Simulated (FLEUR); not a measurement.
# LaNiO₃: which moments are parallel?

LaNiO₃, trigonal, space group R3̄c (No. 167). Collinear spins, PBE+U in FLEUR. Arrows show the moments; their direction in space is only a way to draw them. Other atoms are drawn small. Thin lines mark a cell that repeats in the calculation.

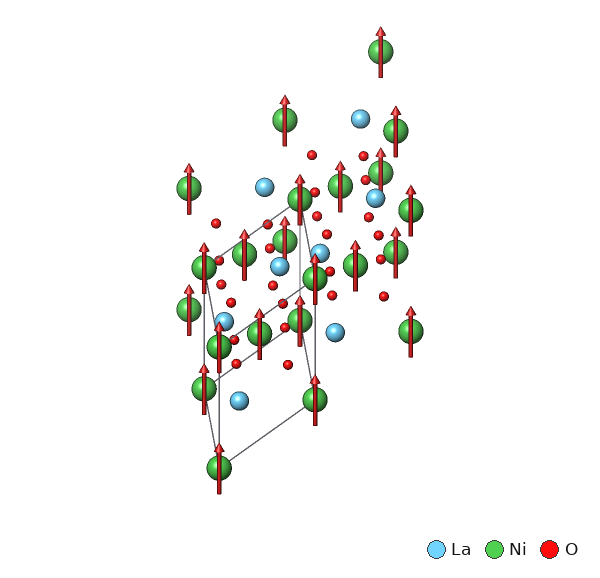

The Ni atoms carry 1.31 μB each, as FLEUR attributes them to the atoms. All Ni moments point the same way: the order is ferromagnetic. Whether this order is the lowest in energy takes runs of other orders to tell.

Measured cost: 6.9 min on 4 MPI ranks of Arm Neoverse V1, shared host (FLEUR, SCF, PBE+U, LAPW, spin-polarised, LaNiO3, 10 atoms, k-mesh 6×6×6).
